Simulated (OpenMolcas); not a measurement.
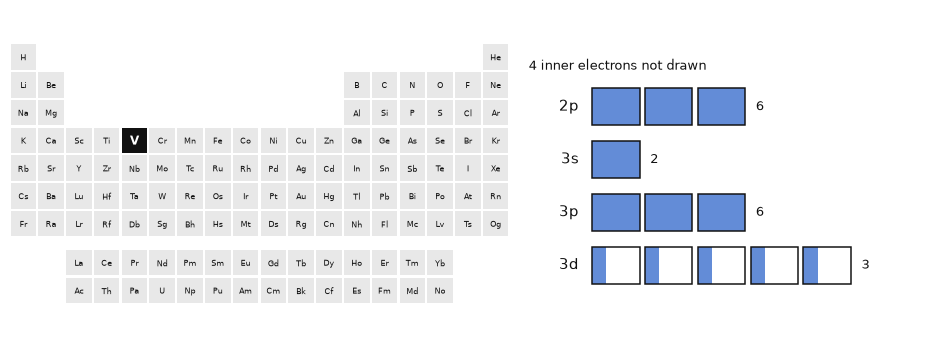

Left, the place of vanadium in the periodic table; right, the outer shells of the leading configuration of the lowest level: a box for each of the 2l + 1 orbitals, shaded by the share of the shell that is filled, with the electron count at the right.

**Run report: V²⁺, multiconfigurational calculation (part 1 of 2)**

- system: V²⁺, among 6 point charges of −0.65 e at 1.88 Å, tetragonal octahedron (D4h), axial distortion 0.86, whose field is part of the energies.
- method: state-averaged CASSCF, active space 3 electrons in the shell 3d, basis ANO-RCC-VTZP, DKH2 scalar Hamiltonian, spin-orbit coupling by RASSI with atomic mean-field integrals (OpenMolcas)

### Input file
```
&GATEWAY
Coord
1

V 0.0 0.0 0.0
Basis=ANO-RCC-VTZP
Group=XYZ
NoMove
AngMom=0.0 0.0 0.0
AMFI
XField
3 Angstrom 0
1.880000 0.000000 0.000000 -0.650000
0.000000 1.880000 0.000000 -0.650000
0.000000 0.000000 1.616800 -0.650000
&SEWARD
&RASSCF
FileOrb=start.orb
Symmetry=1
Spin=4
nActEl=3 0 0
Inactive=3 6
Ras2=5 0
CIRoot=10 10 1
SDav=10
CIMx=300
Iter=120 100
PrWF=0.3
OrbListing=Nothing
MaxOrb=0
>>> COPY $Project.JobIph JOB001
&RASSCF
FileOrb=start.orb
Symmetry=1
Spin=2
nActEl=3 0 0
Inactive=3 6
Ras2=5 0
CIRoot=40 40 1
SDav=40
CIMx=300
Iter=120 100
PrWF=0.3
OrbListing=Nothing
MaxOrb=0
>>> COPY $Project.JobIph JOB002
&RASSI
NrOfJobIphs=2 10 40
1 2 3 4 5 6 7 8 9 10
1 2 3 4 5 6 7 8 9 10 11 12 13 14 15 16 17 18 19 20 21 22 23 24 25 26 27
28 29 30 31 32 33 34 35 36 37 38 39 40
IphNames
JOB001
JOB002
EJob
SpinOrbit
DIPRint=1.0
SOCoupling=1000.0
Subsets=2
Property=9
'ANGMOM' 1 'ANGMOM' 2 'ANGMOM' 3 'MLTPL  1' 1 'MLTPL  1' 2 'MLTPL  1' 3
'AMFI' 1 'AMFI' 2 'AMFI' 3
SOProperty=3
'ANGMOM' 1 'ANGMOM' 2 'ANGMOM' 3
```

The file start.orb holds starting orbitals from an earlier step. A driver script formed the levels outside the program, from RASSI's spin-orbit matrix and the active-space energies, averaged over the components of each term or state.

Command:
```bash
OMP_NUM_THREADS=1 MOLCAS_MEM=1689 MOLCAS_PROJECT=a pymolcas a.inp > a.log  # once for each step of the input, in one work folder
```

### The program's output (extracts)
```
--- SEWARD ---
Basis set label: V.ANO-RCC...6S5P3D2F1G.

      Electronic valence basis set:
      ------------------
      Associated Effective Charge  23.000000 au
      Associated Actual Charge     23.000000 au
      Nuclear Model: Point charge

      Shell  nPrim  nBasis  Cartesian Spherical Contaminant
         s      21       6        X
         p      15       5        X
         d      10       3                 X
         f       6       2                 X
         g       4       1                 X
                  Relativistic Douglas-Kroll-Hess integrals:
                    - DKH order of Hamiltonian: 2
                    - DKH order of Properties : 0
                  Atomic mean-field integrals
--- RASSCF ---
Wave function specifications:
      -----------------------------

      Number of closed shell electrons          18
      Number of electrons in active shells       3
      Max number of holes in RAS1 space          0
      Max nr of electrons in RAS3 space          0
      Number of inactive orbitals                9
      Number of active orbitals                  5
      Number of secondary orbitals              45
      Spin quantum number                      1.5
      State symmetry                             1
Orbital specifications:
      -----------------------

      Symmetry species                           1   2
                                                ag  au
      Frozen orbitals                            0   0
      Inactive orbitals                          3   6
      Active orbitals                            5   0
      RAS1 orbitals                              0   0
      RAS2 orbitals                              5   0
      RAS3 orbitals                              0   0
      Secondary orbitals                        22  23
      Deleted orbitals                           0   0
      Number of basis functions                 30  29
      Number of CSFs                            10
      Number of root(s) required                10
      Iter CI   SX   CI       RASSCF       Energy    max ROT     max BLB   max BLB  Level Ln srch  Step   QN
          iter iter root      energy       change     param      element    value   shift minimum  type update
 Nr of preliminary CI iterations:   1
        1   1   11    0  -949.68284964    0.00E+00   1.15E-01*   6  12 2 -1.34E-01*  0.51   0.00    SX    NO
        2   1   10    0  -949.71968501   -3.68E-02* -1.98E-02    4  10 2  6.96E-02*  0.62   0.00    SX    NO
        3   1    9    0  -949.72342198   -3.74E-03* -1.53E-02    6  14 1  1.05E-02*  0.61   0.00    SX    NO
        4   1    9    0  -949.72392455   -5.03E-04*  6.96E-03    4  10 2  6.59E-03*  0.61   0.00    SX    NO
        5   1    8    0  -949.72402791   -1.03E-04*  5.77E-03    6   9 1  1.89E-03*  0.61   1.84    LS   YES
        6   1    8    0  -949.72405533   -2.74E-05*  5.76E-03    6  12 2 -3.73E-03*  0.61   1.02    QN   YES
        7   1    8    0  -949.72407789   -2.26E-05*  6.08E-03    6   9 1  9.22E-04*  0.62   1.39    QN   YES
        8   1    7    0  -949.72408774   -9.85E-06*  4.46E-03    6  14 1 -6.00E-04*  0.62   1.74    LS   YES
        9   1    8    0  -949.72408990   -2.17E-06*  8.14E-04    3  11 1 -9.42E-04*  0.62   1.01    QN   YES
       10   1    7    0  -949.72409165   -1.75E-06*  3.47E-04    3  11 1 -2.87E-04*  0.61   1.43    LS   YES
       11   1    7    0  -949.72409183   -1.72E-07* -2.71E-04    6   9 2  6.60E-05   0.61   1.00    QN   YES
       12   1    6    0  -949.72409187   -4.20E-08* -3.38E-04    6  10 1  4.22E-05   0.61   2.25    LS   YES
       13   1    6    0  -949.72409189   -1.87E-08* -8.73E-05    6   9 2 -4.17E-05   0.61   1.00    QN   YES
       14   1    5    0  -949.72409189   -4.97E-09  -7.74E-05    6   9 2 -1.91E-05   0.61   1.81    QN   YES
      Convergence after 14 iterations
       15   1    5    0  -949.72409189   -1.31E-09  -7.74E-05    4  13 2 -1.55E-06   0.61   1.81    QN   YES
      Natural orbitals and occupation numbers for root  1
      sym 1:   1.000000   1.000000   0.000000   1.000000  -0.000000
      Natural orbitals and occupation numbers for root  2
      sym 1:  -0.000000   1.000000   0.000000   1.000000   1.000000
      Natural orbitals and occupation numbers for root  3
      sym 1:   0.958728   0.041272   0.041272   0.958728   1.000000
::    RASSCF root number  1 Total energy:   -949.76893034
::    RASSCF root number  2 Total energy:   -949.75196236
::    RASSCF root number  3 Total energy:   -949.74861818
::    RASSCF root number  4 Total energy:   -949.74861818
::    RASSCF root number  5 Total energy:   -949.73248854
::    RASSCF root number  6 Total energy:   -949.73140192
::    RASSCF root number  7 Total energy:   -949.73140192
::    RASSCF root number  8 Total energy:   -949.67998087
::    RASSCF root number  9 Total energy:   -949.67998087
::    RASSCF root number 10 Total energy:   -949.66753575
--- RASSCF ---
Wave function specifications:
      -----------------------------

      Number of closed shell electrons          18
      Number of electrons in active shells       3
      Max number of holes in RAS1 space          0
      Max nr of electrons in RAS3 space          0
      Number of inactive orbitals                9
      Number of active orbitals                  5
      Number of secondary orbitals              45
      Spin quantum number                      0.5
      State symmetry                             1
Orbital specifications:
      -----------------------

      Symmetry species                           1   2
                                                ag  au
      Frozen orbitals                            0   0
      Inactive orbitals                          3   6
      Active orbitals                            5   0
      RAS1 orbitals                              0   0
      RAS2 orbitals                              5   0
      RAS3 orbitals                              0   0
      Secondary orbitals                        22  23
      Deleted orbitals                           0   0
      Number of basis functions                 30  29
      Number of CSFs                            40
      Number of root(s) required                40
      Iter CI   SX   CI       RASSCF       Energy    max ROT     max BLB   max BLB  Level Ln srch  Step   QN
          iter iter root      energy       change     param      element    value   shift minimum  type update
 Nr of preliminary CI iterations:   1
        1   1    9    0  -949.62917208    0.00E+00   1.72E-02    5  13 1 -1.09E-02*  0.60   0.00    SX    NO
        2   1   10    0  -949.63023873   -1.07E-03*  5.04E-03    4  10 2 -1.09E-02*  0.59   0.00    SX    NO
        3   1    9    0  -949.63042245   -1.84E-04* -2.98E-03    6  12 2 -2.07E-03*  0.59   0.00    SX    NO
        4   1    8    0  -949.63046038   -3.79E-05*  2.11E-03    6  12 2 -1.65E-03*  0.59   0.00    SX    NO
        5   1    8    0  -949.63047003   -9.66E-06*  2.49E-03    6  12 2 -5.84E-04*  0.59   2.19    LS   YES
        6   1    8    0  -949.63047408   -4.05E-06*  1.81E-03    5  11 2  7.26E-04*  0.58   1.01    QN   YES
        7   1    7    0  -949.63047590   -1.82E-06* -6.19E-03    6   9 1  3.52E-04*  0.58   2.50    QN   YES
        8   1    7    0  -949.63047908   -3.18E-06* -1.78E-03    3  11 1  3.34E-04*  0.58   1.23    QN   YES
        9   1    7    0  -949.63047948   -3.94E-07* -7.46E-04    3  11 1  1.40E-04*  0.58   1.43    QN   YES
       10   1    7    0  -949.63047962   -1.42E-07*  8.51E-04    6  10 1  8.00E-05   0.58   1.70    QN   YES
       11   1    7    0  -949.63047971   -8.65E-08*  4.64E-04    3  11 1 -7.86E-05   0.58   1.47    QN   YES
       12   1    6    0  -949.63047973   -2.73E-08*  9.01E-05    3  11 1 -4.49E-05   0.58   1.31    QN   YES
       13   1    5    0  -949.63047974   -4.21E-09   1.70E-05    3  11 1 -7.96E-06   0.58   1.22    QN   YES
      Convergence after 13 iterations
       14   1    5    0  -949.63047974   -3.90E-10   1.70E-05    8  16 1  2.55E-06   0.58   1.22    QN   YES
      Natural orbitals and occupation numbers for root  1
      sym 1:   1.035622   0.903929   0.046519   0.903929   0.110001
      Natural orbitals and occupation numbers for root  2
      sym 1:   0.904429   0.965723   0.072795   0.965723   0.091330
      Natural orbitals and occupation numbers for root  3
      sym 1:   1.317674   0.892055   0.143570   0.605545   0.041156
::    RASSCF root number  1 Total energy:   -949.69624054
::    RASSCF root number  2 Total energy:   -949.69474390
::    RASSCF root number  3 Total energy:   -949.69333895
::    RASSCF root number  4 Total energy:   -949.69333895
::    RASSCF root number  5 Total energy:   -949.69279932
::    RASSCF root number  6 Total energy:   -949.68363642
::    RASSCF root number  7 Total energy:   -949.67982953
::    RASSCF root number  8 Total energy:   -949.67857188
::    RASSCF root number  9 Total energy:   -949.67857188
::    RASSCF root number 10 Total energy:   -949.67557515
::    RASSCF root number 11 Total energy:   -949.67557515
::    RASSCF root number 12 Total energy:   -949.66733262
::    RASSCF root number 13 Total energy:   -949.66668501
::    RASSCF root number 14 Total energy:   -949.66131486
::    RASSCF root number 15 Total energy:   -949.66011990
::    RASSCF root number 16 Total energy:   -949.66011990
::    RASSCF root number 17 Total energy:   -949.65868002
::    RASSCF root number 18 Total energy:   -949.65671632
::    RASSCF root number 19 Total energy:   -949.65671632
::    RASSCF root number 20 Total energy:   -949.64996047
::    RASSCF root number 21 Total energy:   -949.64486855
::    RASSCF root number 22 Total energy:   -949.64486855
::    RASSCF root number 23 Total energy:   -949.64371769
::    RASSCF root number 24 Total energy:   -949.63599117
::    RASSCF root number 25 Total energy:   -949.63599117
::    RASSCF root number 26 Total energy:   -949.63069967
::    RASSCF root number 27 Total energy:   -949.62987315
::    RASSCF root number 28 Total energy:   -949.62064073
::    RASSCF root number 29 Total energy:   -949.59633392
::    RASSCF root number 30 Total energy:   -949.59633392
```

(Continued in part 2.) Outcome of the run: converged.

Time and hardware: the OpenMolcas run behind this took 13 s of wall time on one thread of Arm Neoverse V1. The host was shared with other jobs.
